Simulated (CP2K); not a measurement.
**C2H4Cl2 (1,1-dichloroethane) at r2SCAN/TZV2P-MOLOPT-SCAN-GTH (core potential)**

Aim: the energy change on altering one bond length of C2H4Cl2 (1,1-dichloroethane) at r2SCAN/TZV2P-MOLOPT-SCAN-GTH (core potential), from 2 runs. 

The calculation is run with CP2K 2026.2.

**Experimental background.**

From NIST CCCBDB, for the gas: dipole moment 2.06 D.

The results are compared with them further down.

## (1) The molecule

C2H4Cl2: 8 atoms, total charge 0, spin state singlet. SMILES: `CC(Cl)Cl`. Geometry: relaxed at PBE0-D4/def2-TZVP.

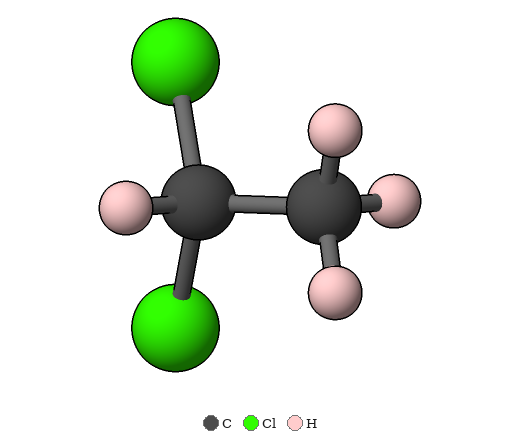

Viewed from a chosen angle; carbon dark grey, chlorine green, hydrogen pink.

## (2) A single-point energy at r2SCAN/TZV2P-MOLOPT-SCAN-GTH (core potential)

gas.inp reads:

```
&GLOBAL
  PROJECT gas
  RUN_TYPE ENERGY
  PRINT_LEVEL MEDIUM
&END GLOBAL
&FORCE_EVAL
  METHOD QS
  &DFT
    BASIS_SET_FILE_NAME BASIS_MOLOPT_UZH
    POTENTIAL_FILE_NAME POTENTIAL_UZH
    &QS
      METHOD GPW
      EPS_DEFAULT 1.0E-10
    &END QS
    &MGRID
      CUTOFF 550
      REL_CUTOFF 50
      NGRIDS 4
    &END MGRID
    &POISSON
      PERIODIC NONE
      POISSON_SOLVER MULTIPOLE
    &END POISSON
    &SCF
      SCF_GUESS ATOMIC
      EPS_SCF 1.0E-06
      MAX_SCF 50
      &OT
        MINIMIZER CG
        PRECONDITIONER FULL_ALL
      &END OT
      &OUTER_SCF
        EPS_SCF 1.0E-06
        MAX_SCF 10
      &END OUTER_SCF
    &END SCF
    &XC
      &XC_FUNCTIONAL
        &MGGA_X_R2SCAN
        &END MGGA_X_R2SCAN
        &MGGA_C_R2SCAN
        &END MGGA_C_R2SCAN
      &END XC_FUNCTIONAL
    &END XC
    &PRINT
      &MOMENTS
        PERIODIC F
        REFERENCE COM
        MAX_MOMENT 1
      &END MOMENTS
      &MO_CUBES
        NLUMO 5
        NHOMO -1
        WRITE_CUBE F
      &END MO_CUBES
      &HIRSHFELD OFF
      &END HIRSHFELD
    &END PRINT
  &END DFT
  &SUBSYS
    &CELL
      ABC 9.8 10.2 9.2
      PERIODIC NONE
    &END CELL
    &COORD
      C      5.398225     6.038045     4.540225
      C      4.999275     4.594505     4.674105
      Cl     6.293005     3.524235     4.091375
      Cl     3.487665     4.272215     3.796635
      H      5.574775     6.287725     3.493895
      H      4.602145     6.675765     4.928335
      H      6.312335     6.219785     5.108075
      H      4.814225     4.307135     5.706105
    &END COORD
    &KIND C
      BASIS_SET TZV2P-MOLOPT-SCAN-GTH-q4
      POTENTIAL GTH-SCAN-q4
    &END KIND
    &KIND Cl
      BASIS_SET TZV2P-MOLOPT-SCAN-GTH-q7
      POTENTIAL GTH-SCAN-q7
    &END KIND
    &KIND H
      BASIS_SET TZV2P-MOLOPT-SCAN-GTH-q1
      POTENTIAL GTH-SCAN-q1
    &END KIND
  &END SUBSYS
&END FORCE_EVAL
```

Run with:

```sh
$ OMP_NUM_THREADS=1 cp2k.psmp gas.inp > gas.out
```

Log, shortened:

```text
CP2K| version string:                                       CP2K version 2026.2
[...]
 GLOBAL| Method name                                                        CP2K
[...]
 GLOBAL| Run type                                                         ENERGY
[...]
 DFT| Spin restricted Kohn-Sham (RKS) calculation                            RKS
 DFT| Multiplicity                                                             1
[...]
 DFT| Charge                                                                   0
[...]
 FUNCTIONAL| MGGA_X_R2SCAN:
[...]
 FUNCTIONAL| MGGA_C_R2SCAN:
[...]
 QS| Method:                                                                 GPW
[...]
 QS| Density cutoff [a.u.]:                                                275.0
[...]
 QS| Relative density cutoff [a.u.]:                                        25.0
[...]
                             - Atoms:                                          8
[...]
                             - Spherical basis functions:                    172
[...]
 Number of electrons:                                                         26
[...]
     1 OT CG       0.15E+00    4.5     0.10156351       -41.6691028338 -4.17E+01
[...]
    23 OT CG       0.52E-01    5.5     0.00000044       -43.7555964694 -6.97E-11
  *** SCF run converged in    23 steps ***
[...]
  Overlap energy of the core charge distribution:               0.00000104602843
  Self energy of the core charge distribution:               -100.93040700760470
  Core Hamiltonian energy:                                     25.89908567087981
  Hartree energy:                                              42.04652788186450
  Exchange-correlation energy:                                -10.77080406058095
  Total energy:                                               -43.75559646941291
[...]
                     Mulliken Population Analysis
 #  Atom  Element  Kind  Atomic population                           Net charge
       1     C        1          3.940107                              0.059893
       2     C        1          3.576624                              0.423376
       3     Cl       2          7.289462                             -0.289462
       4     Cl       2          7.289151                             -0.289151
       5     H        3          0.977316                              0.022684
       6     H        3          0.977985                              0.022015
       7     H        3          0.978182                              0.021818
       8     H        3          0.971172                              0.028828
 # Total charge                             26.000000                 -0.000000
[...]
  Dipole moment [Debye]
    X=  0.3041523E+00 Y=  0.1656518E+01 Z=  0.1292915E+01  Total=      2.1232496
[...]
 WARNING : did not converge in ot_eigensolver
 number of iterations          299  exceeded maximum
 current gradient / target gradient   4.8954439337168252E-004  /    1.0000000000000001E-005
[...]
 HOMO - LUMO gap [eV] :    6.683092
 ENERGY| Total FORCE_EVAL ( QS ) energy [hartree]            -43.755596469412907
[...]
```

Run time: 3.3 min. Hardware: 1 thread of Arm Neoverse N1, shared host; peak memory 1.2 GiB.

## (3) The distorted shape at the same level

job.inp reads:

```
&global
  project_name job
  run_type ENERGY
  print_level MEDIUM
&end global

&force_eval
  method QUICKSTEP
  &dft
    basis_set_file_name BASIS_MOLOPT_UZH
    potential_file_name POTENTIAL_UZH
    charge 0
    multiplicity 1
    &qs
      method GPW
      eps_default 1.0E-10
    &end qs
    &mgrid
      cutoff 550
      rel_cutoff 50
      ngrids 4
    &end mgrid
    &poisson
      periodic NONE
      poisson_solver MULTIPOLE
    &end poisson
    &scf
      scf_guess ATOMIC
      eps_scf 1.0E-06
      max_scf 80
      added_mos 3
      &diagonalization
        algorithm STANDARD
      &end diagonalization
      &mixing
        method DIRECT_P_MIXING
        alpha 0.4
      &end mixing
    &end scf
    &xc
      &xc_functional
        &mgga_x_r2scan
        &end mgga_x_r2scan
        &mgga_c_r2scan
        &end mgga_c_r2scan
      &end xc_functional
    &end xc
    &print
      &moments
        periodic F
        reference COM
        max_moment 1
      &end moments
      &mo ON
        energies T
        occupation_numbers T
        ndigits 6
        &each
          qs_scf 0
        &end each
        add_last NUMERIC
      &end mo
      &hirshfeld OFF
      &end hirshfeld
    &end print
  &end dft
  &subsys
    &cell
      abc [angstrom] 10.1 10.2 9.2
      periodic NONE
    &end cell
    &coord
      C     -0.061233     0.743594    -0.172487
      C     -0.460183    -0.699946    -0.038607
      Cl     0.833547    -1.770216    -0.621337
      Cl    -1.971793    -1.022236    -0.916077
      H      0.115317     0.993274    -1.218817
      H     -0.857313     1.381314     0.215623
      H      1.127130     0.979860     0.565730
      H     -0.645233    -0.987316     0.993393
    &end coord
    &topology
      &center_coordinates
      &end center_coordinates
    &end topology
    &kind C
      basis_set TZV2P-MOLOPT-SCAN-GTH-q4
      potential GTH-SCAN-q4
    &end kind
    &kind Cl
      basis_set TZV2P-MOLOPT-SCAN-GTH-q7
      potential GTH-SCAN-q7
    &end kind
    &kind H
      basis_set TZV2P-MOLOPT-SCAN-GTH-q1
      potential GTH-SCAN-q1
    &end kind
  &end subsys
&end force_eval
```

Run with:

```sh
$ OMP_NUM_THREADS=1 cp2k.psmp -i job.inp -o job.out
```

Log, shortened:

```text
CP2K| version string:                                       CP2K version 2026.2
[...]
 GLOBAL| Method name                                                        CP2K
[...]
 GLOBAL| Run type                                                         ENERGY
[...]
 DFT| Spin restricted Kohn-Sham (RKS) calculation                            RKS
 DFT| Multiplicity                                                             1
[...]
 DFT| Charge                                                                   0
[...]
 FUNCTIONAL| MGGA_X_R2SCAN:
[...]
 FUNCTIONAL| MGGA_C_R2SCAN:
[...]
 QS| Method:                                                                 GPW
[...]
 QS| Density cutoff [a.u.]:                                                275.0
[...]
 QS| Relative density cutoff [a.u.]:                                        25.0
[...]
                             - Atoms:                                          8
[...]
                             - Spherical basis functions:                    172
[...]
 Number of electrons:                                                         26
[...]
     1 P_Mix/Diag. 0.40E+00    4.5     1.03498677       -43.5214851810 -4.35E+01
[...]
    14 DIIS/Diag.  0.25E-06    5.6     0.00000024       -43.7183148663  2.83E-12
  *** SCF run converged in    14 steps ***
[...]
  Overlap energy of the core charge distribution:               0.00000079783406
  Self energy of the core charge distribution:               -100.93040700760470
  Core Hamiltonian energy:                                     25.65541475699930
  Hartree energy:                                              42.23509193731757
  Exchange-correlation energy:                                -10.67841535085011
  Total energy:                                               -43.71831486630387
[...]
  Dipole moment [Debye]
    X=  0.1226931E+00 Y=  0.1556845E+01 Z=  0.1182664E+01  Total=      1.9589577
 ENERGY| Total FORCE_EVAL ( QS ) energy [hartree]            -43.718314866303871
[...]
```

Wall time 81 s (1 thread of Arm Neoverse N1, shared host); peak memory 1.2 GiB.

## (4) What came out

At r2SCAN/TZV2P-MOLOPT-SCAN-GTH (core potential):

| quantity | value |
| --- | --- |
| first shape: total energy | -43.75560 Eh |
| first shape: dipole moment | 2.12 D |
| first shape: HOMO energy | -7.50 eV |
| first shape: LUMO energy | -0.82 eV |
| first shape: HOMO–LUMO gap | 6.68 eV |
| distorted shape: total energy | -43.71831 Eh |
| distorted shape: dipole moment | 1.96 D |
| distorted shape: HOMO energy | -7.50 eV |
| distorted shape: LUMO energy | -0.88 eV |
| distorted shape: HOMO–LUMO gap | 6.63 eV |
| energy change with the C1–H7 bond stretched from 1.091 to 1.419 Å | 1.014 eV |

What this shows: With the C1–H7 bond stretched from 1.091 to 1.419 Å the energy rises by 1.01 eV (98 kJ/mol). The first shape isn't relaxed at this level, so the change isn't measured from a minimum. Experiment gives 2.06 D for the dipole moment (NIST CCCBDB), so the computed value is 0.06 D (3 %) too high.
